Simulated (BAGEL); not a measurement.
# AlCl (aluminium monochloride): a chain of runs

Wanted: a geometry optimisation (RI-MP2/def2-SVPD), then the energy of AlCl (aluminium monochloride). 

The results are computed with BAGEL 1.2.2.

7 further runs of the same task are left out: 2 that didn't finish, 5 set aside as unsound or not needed.

**The experiment to reproduce.**

Huber and Herzberg, Constants of Diatomic Molecules quotes, for the gas: bond length 2.13011 Å.

The results are compared with them further down.

## 1. Starting point

AlCl has 2 atoms, charge 0, and is taken as a singlet. As SMILES, `[Al][Cl]`. All atoms were displaced at random from a relaxed shape. The run starts from this shape.

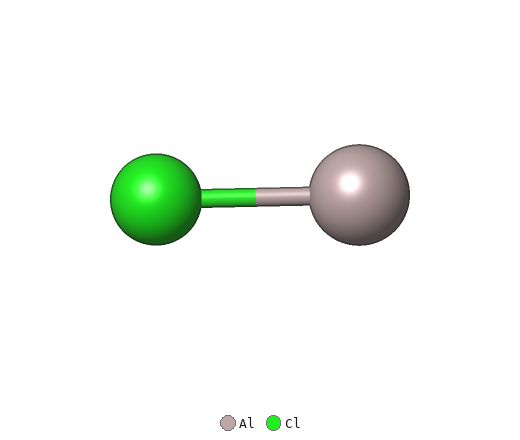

The structure, seen from a chosen angle (aluminium light grey, chlorine green).

## 2. A geometry optimisation at RI-MP2/def2-SVPD (density fitting with svp-jkfit) (run 1)

mp2.json reads:

```json
{ "bagel": [

{
  "title": "molecule",
  "basis": "def2-svpd.json",
  "df_basis": "svp-jkfit",
  "angstrom": "false",
  "geometry": [
    { "atom": "Al", "xyz": [    -0.10029721,     0.11594415,    -0.09079378 ] },
    { "atom": "Cl", "xyz": [     0.09370963,     0.13383418,     3.95240376 ] }
  ]
},

{
  "title": "optimize",
  "opttype": "energy",
  "internal": "false",
  "maxiter": 40,
  "method": [
    { "title": "mp2", "ncore": 10 }
  ]
}

]}
```

The basis set def2-SVPD is read from a file made from the Basis Set Exchange's data (not shown).

On the command line:

```
$ BAGEL_NUM_THREADS=1 BAGEL mp2.json > mp2.out
```

Standard output:

```text
* using 1 threads per process

  ===============================================================
  ===============================================================

  *** Geometry ***

  { "atom" : "Al", "xyz" : [     -0.100297,      0.115944,     -0.090794 ] },
  { "atom" : "Cl", "xyz" : [      0.093710,      0.133834,      3.952404 ] },

  Number of auxiliary basis functions:      256

  Since a DF basis is specified, we compute 2- and 3-index integrals:
    o Being stored without compression. Storage requirement is 0.005 GB

  Number of basis functions:       51
  Number of electrons      :       30

    * METHOD: MOLECULE                             0.06

    * Use approximate Hessian for optimization

  *** RHF ***

  === Nuclear Repulsion ===
    54.5963592467

      * DIIS with orbital gradients will be used.

  === RHF iteration (def2-svpd.json) ===
      0       -701.20124831          0.01259459           0.01
      1       -701.25435710          0.00570497           0.01
      2       -701.26427150          0.00099881           0.01
      3       -701.26500408          0.00019270           0.01
      4       -701.26502952          0.00007460           0.01
      5       -701.26503290          0.00001693           0.01
      6       -701.26503306          0.00000263           0.01
      7       -701.26503306          0.00000046           0.01
      8       -701.26503306          0.00000015           0.01
      9       -701.26503306          0.00000003           0.01
     10       -701.26503306          0.00000000           0.01
    * SCF iteration converged.

    * Permanent dipole moment:
           (    0.029572,     0.002727,     0.616305) a.u.

  === DF-MP2 calculation ===

    * freezing 10 orbitals

      MP2 correlation energy:   -0.1906588304

    * Permanent dipole moment: MP2 unrelaxed
           (    0.029162,     0.002689,     0.607742) a.u.

  === Z-vector iteration ===

      0     0.00018842460225           0.00
      1     0.00006164477393           0.00
      2     0.00001621943010           0.00
      3     0.00000421766017           0.00
      4     0.00000093460145           0.00
      5     0.00000016478302           0.00
      6     0.00000002924234           0.00
      7     0.00000000389141           0.00

    * Permanent dipole moment: MP2 relaxed
           (    0.030423,     0.002805,     0.634025) a.u.

  * Nuclear energy gradient

    o Atom   0
        x          0.0004163378
        y          0.0000383919
        z          0.0086766839
    o Atom   1
        x         -0.0004163378
        y         -0.0000383919
        z         -0.0086766839

  === Convergence status ===

                         Maximum     Tolerance   Converged?
  * Gradient            0.008677      0.000010           No
  * Displacement        0.008675      0.000040           No
  * Energy change    -701.455692      0.000001           No

  *** Geometry optimization started ***
     iter         energy               grad rms       time

      1       -701.45569189          0.00501530        0.44
      2       -701.45582119          0.00358920        0.34
      3       -701.45596406          0.00024384        0.37
      4       -701.45596478          0.00001287        0.36
      5       -701.45596478          0.00000006        0.35

  *** Geometry ***

  { "atom" : "Al", "xyz" : [     -0.102047,      0.115783,     -0.127250 ] },
  { "atom" : "Cl", "xyz" : [      0.095047,      0.133958,      3.980282 ] },

    * METHOD: OPTIMIZE                             1.85

  ===============================================================
```

Wall time 2.3 s (1 thread of Intel Xeon Platinum 8559C (Emerald Rapids), shared host); peak memory 0.081 GiB.

Steps, from the record of the run:

| step | energy from the first frame kept (eV) | largest force (eV/Å) |
| --- | --- | --- |
| 0 | 0.0000 | 0.4467 |
| 1 | -0.0035 | 0.3197 |
| 2 | -0.0074 | 0.0217 |
| 3 | -0.0074 | 0.0011 |
| 4 | -0.0074 | 0.0000 |

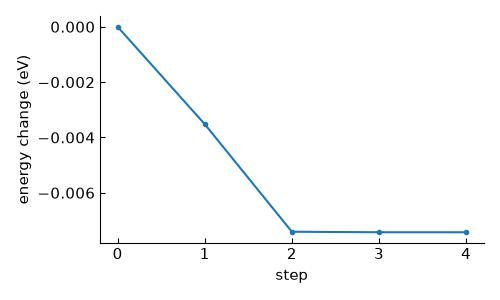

Energy along the run.

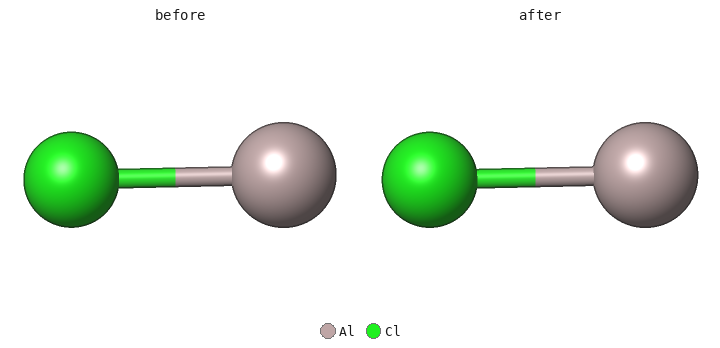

Before and after, at one scale.

After the run. Bond lengths: Al1–Cl2 2.176 Å.

## 3. A single-point energy at RI-MP2/def2-SVPD (density fitting with svp-jkfit) (run 2)

calc.json reads:

```json
{ "bagel" : [

{
  "title" : "molecule",
  "basis" : "def2-svpd.json",
  "df_basis" : "svp-jkfit",
  "angstrom" : false,
  "geometry" : [
    { "atom" : "Al", "xyz" : [ -0.10204710,  0.11578352, -0.12725038 ] },
    { "atom" : "Cl", "xyz" : [  0.09504755,  0.13395891,  3.98028289 ] }
  ]
},
{
  "title" : "hf"
},
{
  "title" : "mp2",
  "ncore" : 10
}

]}
```

The basis set def2-SVPD is read from a file made from the Basis Set Exchange's data (not shown).

On the command line:

```
$ BAGEL_NUM_THREADS=1 BAGEL calc.json > calc.out
```

Standard output:

```text
* using 1 threads per process

  ===============================================================
  ===============================================================

  *** Geometry ***

  { "atom" : "Al", "xyz" : [     -0.102047,      0.115784,     -0.127250 ] },
  { "atom" : "Cl", "xyz" : [      0.095048,      0.133959,      3.980283 ] },

  Number of auxiliary basis functions:      256

  Since a DF basis is specified, we compute 2- and 3-index integrals:
    o Being stored without compression. Storage requirement is 0.005 GB

  Number of basis functions:       51
  Number of electrons      :       30

    * METHOD: MOLECULE                             0.07

  *** RHF ***

  === Nuclear Repulsion ===
    53.7412234501

      * DIIS with orbital gradients will be used.

  === RHF iteration (def2-svpd.json) ===
      0       -701.19955217          0.01279210           0.01
      1       -701.25405751          0.00586409           0.01
      2       -701.26454157          0.00101552           0.01
      3       -701.26530026          0.00019888           0.01
      4       -701.26532770          0.00007766           0.01
      5       -701.26533137          0.00001797           0.01
      6       -701.26533154          0.00000272           0.01
      7       -701.26533155          0.00000048           0.01
      8       -701.26533155          0.00000015           0.01
      9       -701.26533155          0.00000003           0.01
     10       -701.26533155          0.00000000           0.01
    * SCF iteration converged.

    * Permanent dipole moment:
           (    0.034401,     0.003172,     0.716929) a.u.

    * METHOD: HF                                   0.22

  *** RHF ***

  === Nuclear Repulsion ===
    53.7412234501

      * DIIS with orbital gradients will be used.

  === RHF iteration (def2-svpd.json) ===
      0       -701.26533155          0.00000000           0.01
    * SCF iteration converged.

    * Permanent dipole moment:
           (    0.034401,     0.003172,     0.716930) a.u.

  === DF-MP2 calculation ===

    * freezing 10 orbitals
    * 3-index integral transformation done
    * assembly done

      MP2 correlation energy:   -0.1906332311      0.00

      MP2 total energy:       -701.4559647798

    * METHOD: MP2                                  0.03

  ===============================================================
```

Wall time 0.81 s (1 thread of Intel Xeon Platinum 8559C (Emerald Rapids), shared host); peak memory 0.081 GiB.

## 4. Outcome

```
                                                             quantity          value
                     run 1, RI-MP2/def2-SVPD: total energy at the end  -701.45596 Eh
                                 run 1, RI-MP2/def2-SVPD: bond length        2.176 Å
run 2, RI-MP2/def2-SVPD: correlation energy (10 core orbitals frozen)     -190.6 mEh
```

In words: The optimisation (run 1, RI-MP2/def2-SVPD) took 5 steps and changed the energy by -0.007 eV. The measured bond length is 2.130 Å (Huber and Herzberg, Constants of Diatomic Molecules); the computed value is 0.046 Å (2.2 %) too high.
